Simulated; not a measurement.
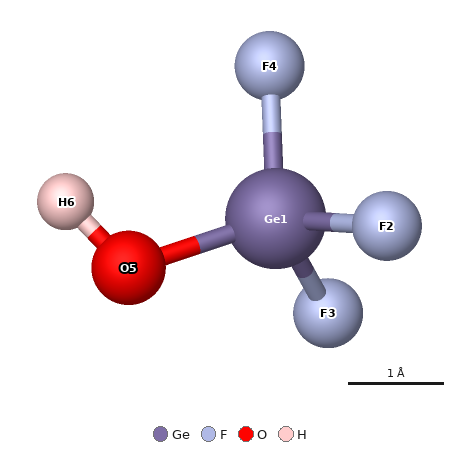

Figure 1. The structure (ball-and-stick view, seen at a tilt; atoms are numbered from 1 in the order of the input). Sticks mark near contacts.

Single-point calculation of GeHOF3

GeHOF3, computed with RKS SPW92 (LDA)/def2-TZVPP.

The geometry comes from this level: PBE0-D4/def2-TZVP.

### Input file
```yaml
crystal:
  periodic: [false, false, false]
  atoms:
    - {symbol: Ge, position_ang: [-0.200587, 0.823427, -0.058665]}
    - {symbol: F, position_ang: [-0.502138, 0.411151, -1.678587]}
    - {symbol: F, position_ang: [-1.567273, 0.342239, 0.826229]}
    - {symbol: F, position_ang: [-0.063135, 2.520683, 0.039551]}
    - {symbol: O, position_ang: [1.226314, 0.050719, 0.537703]}
    - {symbol: H, position_ang: [1.915892, 0.674214, 0.784363]}
basis:
  gaussian: {orbitals: def2-TZVPP}
hamiltonian: {xc: lda}
```

Hardware: 8 threads of Arm Neoverse V1, 23 GiB of memory available, shared host.

Command:
```bash
dft run in.yaml --threads 8 --pin off --events-out ev --progress --plain --max-ram 19148MiB
```

### The program's output
```
Functional definition: SPW92
  name "SPW92"
  cite "Dirac, Proc. Camb. Phil. Soc. 26, 376 (1930) doi:10.1017/S0305004100016108"
  cite "Slater, Phys. Rev. 81, 385 (1951) doi:10.1103/PhysRev.81.385"
  cite "Perdew & Wang, Phys. Rev. B 45, 13244 (1992) doi:10.1103/PhysRevB.45.13244"
  exchange = slater_x
  correlation = pw_c
1036 factors; their error is unknown
mean field evaluation 1: about -66578.7669 eV, gradient 8.6e1 eV
mean field evaluation 2: about -66534.9364 eV, gradient 1.8e2 eV
mean field evaluation 4: about -66588.3670 eV, gradient 1.7e1 eV
mean field evaluation 8: about -66588.7761 eV, gradient 1.4e-1 eV
mean field evaluation 16: about -66588.7671 eV, gradient 6.6e-5 eV
mean field -66588.76708811 eV, -2447.0920550008 hartree, gradient 7.5e-5 eV, S^2 0.000000; 0 other end points of the search recorded, 0 dependent functions left out
reference -66588.76711063 eV, -2447.0920558283 hartree; 34, 34 occupied and 152, 152 virtual orbitals, 1036 factors
Total energy: -66588.76711063 eV, -2447.0920558283 hartree
```

### Key numbers

- outcome: converged
- total energy: −66588.7671 eV
- SCF solution under orbital rotations: stable
- peak memory: 0.46 GiB

The run behind this (6 atoms in its input) took 0.5 s (wall time) on 8 threads of Arm Neoverse V1. The machine was shared with other jobs. The program was a development build.
